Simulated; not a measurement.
# Infrared lines of LaN

LaN (space group P4/nmm, No. 129), a = 4.351 Å and c = 3.547 Å. The modes were computed with LDA by linear response (a plane-wave cutoff of 420 eV and 6 × 6 × 8 k-points), at the computed lattice constants. Each line is drawn with a width of 10 cm⁻¹, chosen for the plot; the lines are those of transverse modes, and the longitudinal ones of polar modes lie higher.

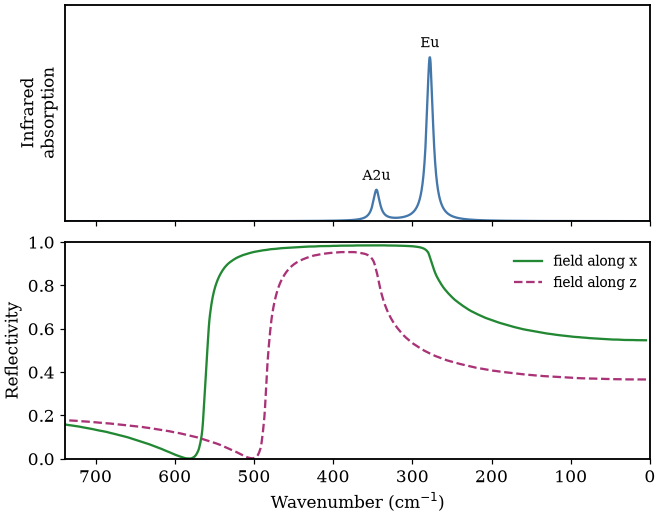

## Exercises

1. At which wavenumber is the strongest infrared line?
2. How many lines does the infrared spectrum show, counting those above 3 % of the strongest?

## Answers

1. 277.9 cm⁻¹.
2. Two, although there are 9 optical modes at the zone centre.

With the field along x more than 80 % of the light is reflected from about 260 to 550 cm⁻¹: the reststrahlen band. The reflectivity treats each mode as an oscillator whose damping is assumed to be 2 % of its frequency.

LaN normally takes another structure (Fm3̄m).

Cost of the run (DFPT phonons, LDA, LaN, 4 atoms, k-mesh 6×6×8, cutoff 420 eV): 82 s of wall time on 2 threads of Arm Neoverse V2, shared host.
